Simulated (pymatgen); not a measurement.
# ZrAs₂: neutron powder diffraction

ZrAs₂ is orthorhombic, space group Pnma (No. 62). This is a computed pattern, not a measured one: kinematic neutron intensities for neutrons of 1.909 Å from 5° to 65°, with B factors of 0.7 to 1.0 Å², nuclear scattering alone. Lines under 0.5 % of the strongest are left out.

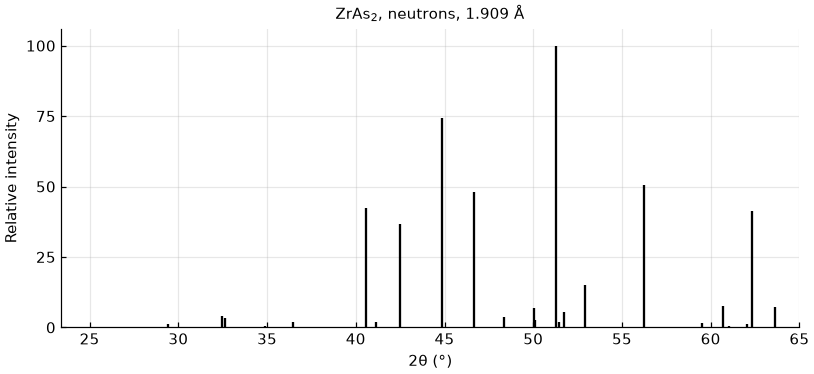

**Which spacing of lattice planes gives the strongest line?** d = λ / (2 sin θ) = 1.9090 / (2 × sin 25.640°) = 2.206 Å; the planes are (113).

**How many lines reach a fifth of the strongest?** Seven: at 40.6°, 42.5°, 44.9°, 46.7°, 51.3°, 56.2° and 62.3°.

**Where would the line at 40.59° stand with neutrons of 1.54 Å?** The spacing stays at 2.752 Å, so sin θ = 1.54 / (2 × 2.752) = 0.2798 and 2θ = 32.5°.

Cost of the run (pymatgen, neutron powder pattern, ZrAs2): 1.4 s of wall time on 1 thread of Arm Neoverse V1, shared host.
